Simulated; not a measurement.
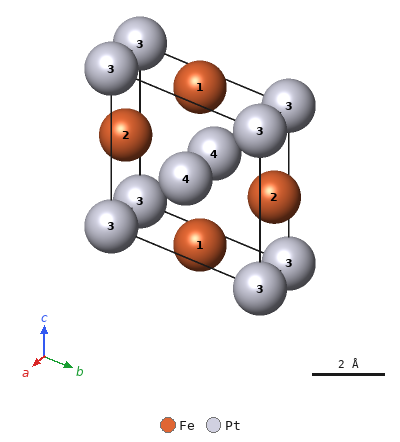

Figure 1. The input geometry (spheres-only view of the cell of the calculation, seen slightly off an axis; atoms are numbered from 1 in the order of the input).

## Single-point calculation of FePt

The run: single-point calculation of FePt (P4/mmm, 4 atoms in the cell). Method and program: DFT PBEsol, scalar-relativistic, plane waves, PAW, spin-polarised.

The structure derives from an entry of the Crystallography Open Database. It belongs to a series of runs on one base structure; here: the relaxed cell repeated 2 times. Figures and captions count atoms from 1; the log counts them from 0 in places.

Input:
```yaml
crystal:
  lattice:
    - [-2.6867994542, 0.0, 0.0]
    - [0.0, 2.6867994542, 3.717275096]
    - [0.0, 2.6867994542, -3.717275096]
  atoms:
    - { symbol: Fe, position: [0.5, 0.5, 0.0], spin: 3.17 }
    - { symbol: Fe, position: [0.5, 0.0, 0.5], spin: 3.17 }
    - { symbol: Pt, position: [1.0, 0.0, 0.0], spin: 0.41 }
    - { symbol: Pt, position: [1.0, 0.5, 0.5], spin: 0.41 }
basis:
  ecutwfc: 420
kpoints:
  mp_grid: { grid: [12, 8, 8] }
hamiltonian:
  xc: pbesol
scf:
  occupations: { method: gaussian, width: 0.15 }
output:
  forces: true
  stress: true
  eigenvalues: true
  populations: true
  write_density: true
  write_potential: true
  elf: true
  volumetric_format: npy
magnetization:
  spin_polarized: true
```

Machine: 1 thread of Intel Xeon @ 2.90GHz (Ice Lake), 192 GiB of memory available, shared host.

Launched with:
```bash
dft run input.yaml --threads 1 --pin off --max-ram 2560MiB --backend cpu --events-out ev --progress --plain --runs-dir out
```

What the program printed:
```
Engine: dft, x86_64-unknown-linux-gnu
Pseudopotentials: kind: paw
Pseudopotential: Fe, paw, valence charge 16, recommended cutoff 420 eV (normal), Fe.paw
Pseudopotential: Pt, paw, valence charge 18, recommended cutoff 420 eV (normal), Pt.paw
Functional definition: PBEsol
  exchange = pbesol_x
  correlation = pbesol_c
Crystal: 4 atoms, lattice volume = 53.669 Å³
Basis set: ecut = 420 eV, 1061 PW (Γ), exchange–correlation on 36×64×64 points (8 copies of the dense FFT grid, shifted against one another)
Bands: 46, of which v1, the nominal top of the filled ones, is band 34 counted from 1 (33 counted from 0)
Symmetry: 16 space group operations
Space group: P4/mmm (ITA 123), of the structure as read, at distance tolerance 3.8e-5 Å
Magnetic group: BNS 123.339 (UNI 999), of the structure as read, at distance tolerance 3.8e-5 Å
k-points: 147 of 768
Non-local potential: Fe, projectors of the file, l = 0: 3, l = 1: 2, l = 2: 3, l = 3: 1
Non-local potential: Pt, projectors of the file, l = 0: 3, l = 1: 2, l = 2: 2, l = 3: 1
PAW form: soft (Blöchl's): semilocal exchange-correlation on the pseudo side does not see the compensation charge
PAW frozen core: Fe, regenerated for the run's functional, and the local potential with it (the file was generated under x = pbe(κ = 0.804, μ = 0.2195149727645171), c = pbe(β = 0.06672455060314922))
PAW frozen core: Pt, regenerated for the run's functional, and the local potential with it (the file was generated under x = pbe(κ = 0.804, μ = 0.2195149727645171), c = pbe(β = 0.06672455060314922))
PAW one-centre angular grid: Fe, 590 points (default); XC on 64 Gauss nodes
PAW one-centre angular grid: Pt, 590 points (default); XC on 64 Gauss nodes
Initial density: superposition of atomic densities (chi_scale 0.1, normalization cell)
Starting moments: Σ|m| = 7.16 μB on 4 of 4 sites
Initial wavefunctions: pseudopotential atomic-orbital guess
Functional: x = pbesol(κ = 0.804, μ = 0.12345679012345678), c = pbesol(β = 0.046)
SCF iter   1: F=—  HF=-33666.234342 eV  |F-HF|=—  |Δ(HF+E_count)|=         —  Δρ=5.57e-2 (↑4.15e-2 ↓5.57e-2)  dr2=5.09e0  dr2_m=8.81e-2  M=6.421 μB ∫|m|=6.532 μB  β_m=0.30  ethr=3.10e-3  ⟨swp⟩=5.4  Hψ=43574  notcnv=0  defer=127
Mixer restart at iter 1: flushing history
preconditioner: auto → Kerker (q_TF=auto, 2.838 Å⁻¹)  [metal: Δε(μ)=0.003 eV  Ē_g=9.688 eV  σ=0.150 eV  W_gap=0.01  n_scr=22 (ndim 8)  ℏωp=30.4 eV  f_vac=0.000  D(μ)=2.90/eV (n_scr^D=30)]
spin=Collinear: Kerker preconditioning applied to the charge; magnetization (m = ρ↑ − ρ↓) channel mixes plain (no charge-response kernel on spin).
SCF iter   2: F=—  HF=-33665.854452 eV  |F-HF|=—  |Δ(HF+E_count)|=   3.80e-1  Δρ=3.88e-2 (↑2.79e-2 ↓3.88e-2)  dr2=2.82e0  dr2_m=6.07e-2  M=6.427 μB ∫|m|=6.574 μB  β_m=0.60  ethr=3.10e-3  ⟨swp⟩=2.0  Hψ=17992  notcnv=0  defer=1273
SCF iter   3: F=—  HF=-33666.229905 eV  |F-HF|=—  |Δ(HF+E_count)|=   3.75e-1  Δρ=1.41e-2 (↑1.41e-2 ↓1.07e-2)  dr2=2.00e-1  dr2_m=1.17e-2  M=6.347 μB ∫|m|=6.590 μB  β_m=0.57  ethr=3.10e-3  ⟨swp⟩=2.7  Hψ=21752  notcnv=0  defer=1276
SCF iter   4: F=—  HF=-33666.148906 eV  |F-HF|=—  |Δ(HF+E_count)|=   8.10e-2  Δρ=5.70e-3 (↑5.70e-3 ↓5.49e-3)  dr2=8.98e-2  dr2_m=8.19e-4  M=6.363 μB ∫|m|=6.630 μB  β_m=0.72  ethr=2.94e-4  ⟨swp⟩=2.1  Hψ=24286  notcnv=0  defer=1298
SCF iter   5: F=—  HF=-33666.147371 eV  |F-HF|=—  |Δ(HF+E_count)|=   1.53e-3  Δρ=3.55e-3 (↑2.07e-3 ↓3.55e-3)  dr2=6.59e-3  dr2_m=1.97e-3  M=6.405 μB ∫|m|=6.680 μB  β_m=0.86  ethr=1.32e-4  ⟨swp⟩=1.5  Hψ=16480  notcnv=0  defer=1298
SCF iter   6: F=—  HF=-33666.152198 eV  |F-HF|=—  |Δ(HF+E_count)|=   4.83e-3  Δρ=1.17e-3 (↑8.60e-4 ↓1.17e-3)  dr2=8.35e-4  dr2_m=3.30e-4  M=6.427 μB ∫|m|=6.707 μB  β_m=0.93  ethr=9.69e-6  ⟨swp⟩=2.2  Hψ=20859  notcnv=0  defer=1295
SCF iter   7: F=—  HF=-33666.152799 eV  |F-HF|=—  |Δ(HF+E_count)|=   6.02e-4  Δρ=3.96e-4 (↑3.96e-4 ↓1.53e-4)  dr2=1.43e-4  dr2_m=1.54e-5  M=6.431 μB ∫|m|=6.712 μB  β_m=0.97  ethr=1.23e-6  ⟨swp⟩=2.0  Hψ=18820  notcnv=0  defer=1295
SCF iter   8: F=—  HF=-33666.152801 eV  |F-HF|=—  |Δ(HF+E_count)|=   2.00e-6  Δρ=1.00e-4 (↑1.00e-4 ↓4.27e-5)  dr2=8.54e-6  dr2_m=1.51e-6  M=6.433 μB ∫|m|=6.714 μB  β_m=0.98  ethr=2.10e-7  ⟨swp⟩=2.1  Hψ=18300  notcnv=0  defer=1291
SCF iter   9: F=—  HF=-33666.152794 eV  |F-HF|=—  |Δ(HF+E_count)|=   7.11e-6  Δρ=1.90e-5 (↑1.25e-5 ↓1.90e-5)  dr2=5.07e-7  dr2_m=1.36e-8  M=6.434 μB ∫|m|=6.715 μB  β_m=0.99  ethr=1.26e-8  ⟨swp⟩=2.2  Hψ=18844  notcnv=0  defer=1291
SCF iter  10: F=—  HF=-33666.152794 eV  |F-HF|=—  |Δ(HF+E_count)|=   7.12e-8  Δρ=8.37e-6 (↑3.96e-6 ↓8.37e-6)  dr2=8.25e-8  dr2_m=9.84e-9  M=6.434 μB ∫|m|=6.715 μB  β_m=1.00  ethr=7.45e-10  ⟨swp⟩=2.0  Hψ=19132  notcnv=0  defer=1291
SCF iter  11: F=-33666.152794 eV  HF=-33666.152794 eV  |F-HF|=7.73e-9  |Δ(HF+E_count)|=   5.60e-9  Δρ=2.32e-6 (↑1.26e-6 ↓2.32e-6)  dr2=8.70e-9  dr2_m=4.10e-10  M=6.434 μB ∫|m|=6.715 μB  ethr=1.21e-10  ⟨swp⟩=10.5  Hψ=82155  notcnv=0
SCF 1 converged in 11 iterations: F = -33666.152794 eV  dr2 = 8.70e-9
  greatest PAW one-centre occupation: 1.003 electrons in one spin orbital (limit 2), on the Fe atom at site 1 (counted from 0), in its partial waves of l = 1
```

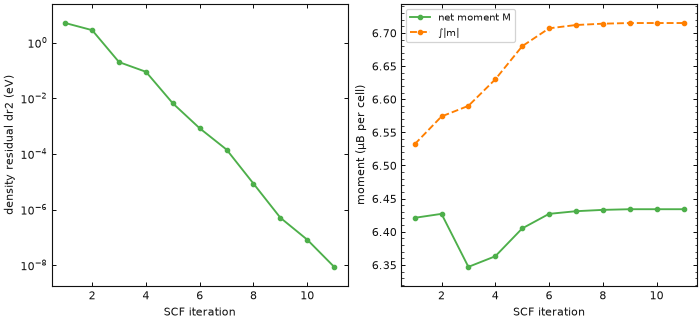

Figure 2. Convergence of the self-consistent field: density residual dr2 and magnetic moment against the SCF iteration. The residual falls at every step. The net moment stays at 6.4 μB per cell.

```
SCF converged after 11 iterations
Magnetization: 6.4337 μB (37.2169 up, 30.7831 down)
Absolute magnetization: 6.7166 μB (∫|ρ↑−ρ↓|, with the PAW one-centre terms)
Spin contamination: 0.1619 ħ² per cell (⟨S²⟩ above its minimum at these occupations)
Per-site moments (μB) at R_I (Å): [(2.8888051680759497, 1.096348579956581), (2.8888051680759497, 1.096348579956581), (0.37563007734712406, 1.096348579956581), (0.37563007734712406, 1.096348579956581)]
Free energy (F): -33666.152794 eV
Harris-Foulkes:  -33666.152794 eV  (|F-HF|=7.73e-9)
Internal energy: -33666.123607 eV  (E = F + TS)
E sigma→0 (E₀):  -33666.138200 eV
Entropy (-TS):   -0.029188 eV (-7.297 meV/atom)
Fermi energy:    21.096047 eV
--- Per-component energies (eV) ---
  E_band       = -699.337042
  E_kinetic    = 1972.355851
  E_local      = -7159.186740  (includes V_loc(G=0)·N_el)
  E_nonlocal   = 851.610345
  E_hartree    = 2862.520134
  E_xc         = -754.685672
  E_vxc        = -907.339122  (∫ρ·V_xc dr)
  E_paw        = -21305.705483  (= ΣΔE_a)
  E_vpaw       = -1181.820016  (= ΣTr[D̂ρ^β])
  E_aug_tail   = 0.001989  (compensation charges beyond the density's cutoff)
  E_ewald      = -10133.966396
  E_core_change = 0.932366  (= ΣΔE_core)
  E_smearing   = -0.029188  (= −TS)
  E_closure    = 0.000000  (closes the sum)
  Σ components = -33666.152794   (vs F -33666.152794, Δ=0.00e0)
--- Forces (eV/Å), atoms counted from 1 ---
  atom   1  Fe     0.00000000    -0.00000000     0.00000000
  atom   2  Fe    -0.00000000    -0.00000000     0.00000000
  atom   3  Pt     0.00000000     0.00000000     0.00000000
  atom   4  Pt     0.00000000     0.00000000     0.00000000
  max |Σ_I F_I| component: 3.16e-29 eV/Å
--- Stress (GPa, compression-positive) ---
        0.381056       0.000000       0.000000
        0.000000      -0.022588       0.000000
        0.000000       0.000000       0.001687
  P = ⅓ Tr σ = 0.1201 GPa (1.201 kbar)
--- Band table (eV; the first three rows and the last of 294) ---
  k-point 0 ↑: bands = ["-77.6865", "-77.6686", "-67.3770", "-67.3662", "-33.7137", "-33.7029", "-33.5500", "-33.4254", "-33.4192", "-33.4060", "-32.0767", "-31.8459", "-31.8215", "-31.7387", "-31.7354", "-31.7100", "11.1692", "14.2905", "14.3383", "14.4914", "14.6473", "17.3282", "17.3414", "17.6141", "17.6255", "17.6280", "18.0426", "18.1205", "19.0983", "19.2151", "20.0332", "20.3325", "20.3653", "20.4588", "20.6665", "20.6678", "20.7909", "20.8157", "20.8186", "23.1211", "26.0728", "28.0903", "30.9144", "32.9985", "32.9986", "37.1485"]
  k-point 1 ↑: bands = ["-77.6858", "-77.6693", "-67.3766", "-67.3666", "-33.7120", "-33.7019", "-33.5446", "-33.4294", "-33.4186", "-33.4064", "-32.0651", "-31.8464", "-31.8238", "-31.7527", "-31.7346", "-31.7111", "11.3246", "14.2987", "14.4148", "14.5752", "14.7321", "17.2909", "17.4133", "17.5923", "17.6717", "17.6774", "18.0158", "18.1327", "19.0809", "19.1895", "19.3965", "19.7864", "20.2594", "20.2875", "20.3599", "20.5305", "20.6167", "20.7696", "21.5058", "23.3709", "26.5695", "28.5139", "31.1342", "32.5638", "33.2995", "37.3248"]
  k-point 2 ↑: bands = ["-77.6838", "-77.6712", "-67.3754", "-67.3678", "-33.7078", "-33.6998", "-33.5296", "-33.4413", "-33.4168", "-33.4075", "-32.0314", "-31.8476", "-31.8299", "-31.7919", "-31.7322", "-31.7143", "11.7733", "14.1767", "14.7224", "14.7759", "15.0209", "17.1199", "17.4614", "17.5810", "17.7977", "17.8775", "17.9817", "18.1880", "18.4455", "18.7182", "19.0532", "19.1318", "19.4664", "20.0054", "20.0878", "20.1014", "20.5591", "20.7114", "22.4117", "23.7126", "27.2345", "29.9935", "30.9879", "32.4119", "34.1386", "37.3168"]
  k-point 146 ↓: bands = ["-77.4327", "-77.4153", "-64.0740", "-64.0621", "-31.8379", "-31.7942", "-31.7900", "-31.5706", "-31.5031", "-31.4347", "-30.3676", "-30.3588", "-30.3433", "-30.3361", "-30.3340", "-30.2294", "14.2916", "14.6884", "14.8112", "15.8947", "15.8954", "16.1499", "18.0891", "18.1003", "18.8167", "20.5492", "20.5851", "20.6008", "22.1077", "22.1508", "22.3951", "22.6735", "22.7669", "22.7886", "22.8096", "22.9013", "22.9018", "22.9386", "22.9416", "22.9989", "27.0525", "29.0530", "29.9424", "32.4715", "32.5692", "33.6925"]
--- Löwdin populations: 4 sites ---
  site symbol       q [e]    m [muB]
     0     Fe     15.6083     2.8857
     1     Fe     15.6083     2.8857
     2     Pt     18.0005     0.4136
     3     Pt     18.0005     0.4136
  spilling = 0.011506 (of n_electrons = 68.000000)
```

File populations.tsv:
```
# site	symbol	l	j	q_up	q_dn
# orbitals = lowdin
# n_electrons = 68.000000
# spilling = 0.011506
0	Fe	0_3S	-	0.994728	0.995307
0	Fe	0_4S	-	0.432533	0.452781
0	Fe	1_3P	-	2.999311	2.999029
0	Fe	2_3D	-	4.820423	1.914162
1	Fe	0_3S	-	0.994728	0.995307
1	Fe	0_4S	-	0.432533	0.452781
1	Fe	1_3P	-	2.999311	2.999029
1	Fe	2_3D	-	4.820423	1.914162
2	Pt	0_5S	-	0.990433	0.990211
2	Pt	0_6S	-	0.518069	0.546186
2	Pt	1_5P	-	2.998020	2.997626
2	Pt	2_5D	-	4.700522	4.259442
3	Pt	0_5S	-	0.990433	0.990211
3	Pt	0_6S	-	0.518069	0.546186
3	Pt	1_5P	-	2.998020	2.997626
3	Pt	2_5D	-	4.700522	4.259442
```

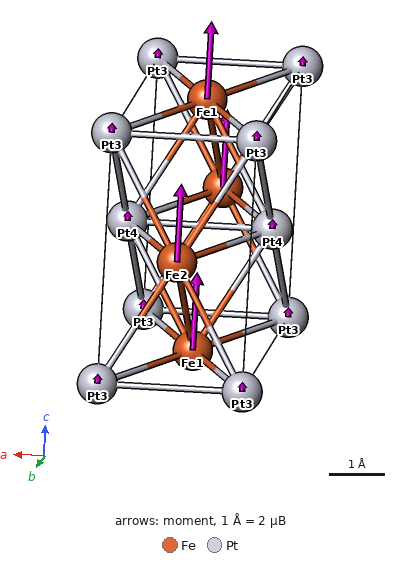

Figure 3. Magnetic moments of the sites as pink arrows (ball-and-stick view of the cell of the calculation, seen at an oblique angle; atoms are numbered from 1 in the order of the input); small moments hardly show. The run is collinear, so the axis drawn is arbitrary. Site moments: Fe1, Fe2 (2.89 μB); Pt3, Pt4 (0.38 μB). They are counted near the atoms and needn't add up to the moment of the cell.

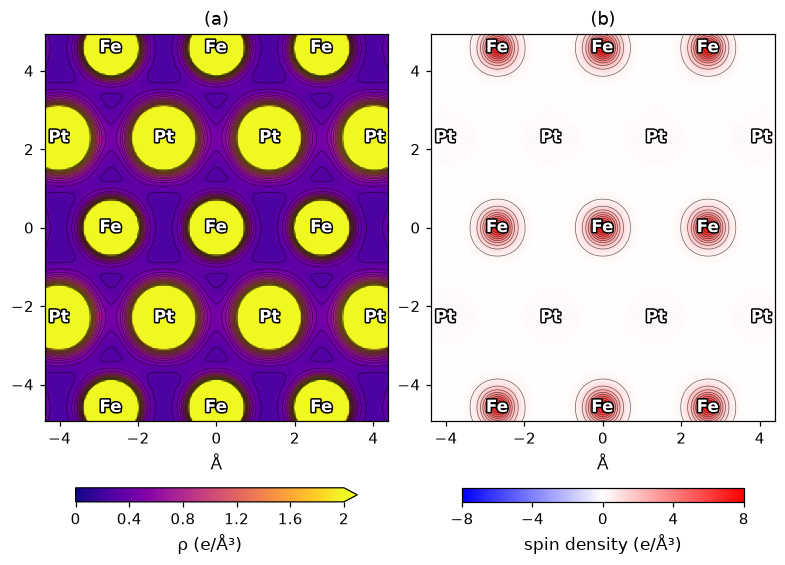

Figure 4. (a) valence charge density (pseudo); (b) spin density (up minus down) on the (010) plane of the calculation cell. The section cuts through Fe and Pt sites. Fe–Pt (2.66 Å): ρ is about 0.37 e/Å³ halfway. Fe–Fe (2.69 Å): ρ is about 0.25 e/Å³ halfway. Pt–Pt (2.69 Å): ρ at the midpoint is about 0.45 e/Å³. Away from the nuclei the density in this plane falls to 0.24 e/Å³ at its lowest. The cell of the calculation (4 atoms) carries 6.4 μB net. Core electrons are frozen (PAW), so the fields are smoothed inside the atomic spheres.

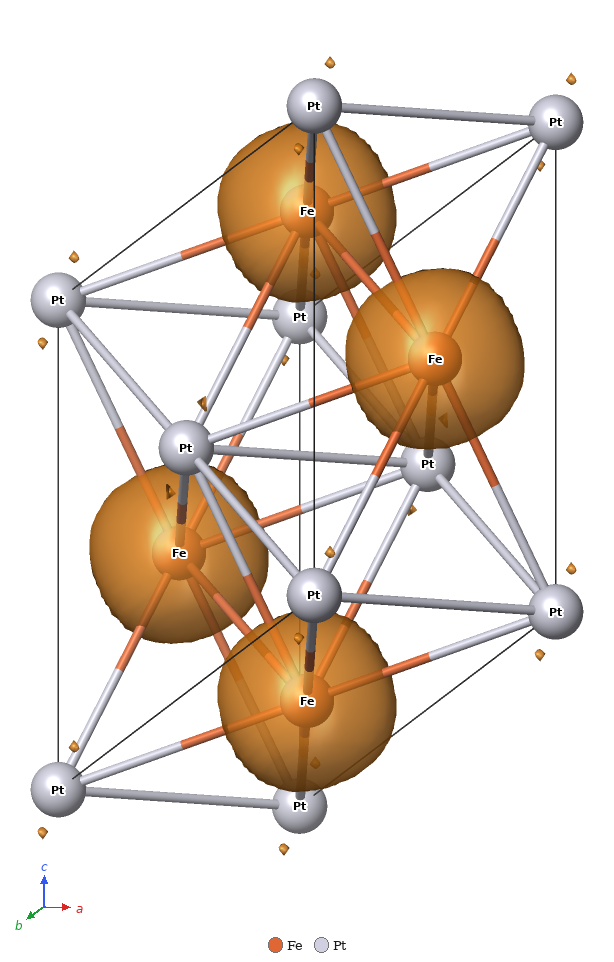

Figure 5. Isosurface of the spin density (up minus down) at +0.2 e/Å³ (orange), seen at an oblique angle. Sticks mark near contacts. The outline is the calculation cell. The cell of the calculation (4 atoms) carries 6.4 μB net.

Summary:

| quantity | value |
| --- | --- |
| outcome | converged |
| space group (tolerance 0.01 Å) | P4/mmm (123) |
| electrons treated | 68 |
| free energy | −33666.1528 eV |
| Fermi energy | 21.096 eV |
| gap on the k-point mesh | none (metallic) |
| net moment of the cell | 6.43 μB |
| integrated absolute moment | 6.72 μB |
| pressure | 0.12 GPa |
| largest force (length of the vector) | under 0.001 eV/Å |
| wall time | 52 s |
| peak memory | 0.82 GiB |

Remarks:

Spin–orbit coupling is left out, which matters for Pt.
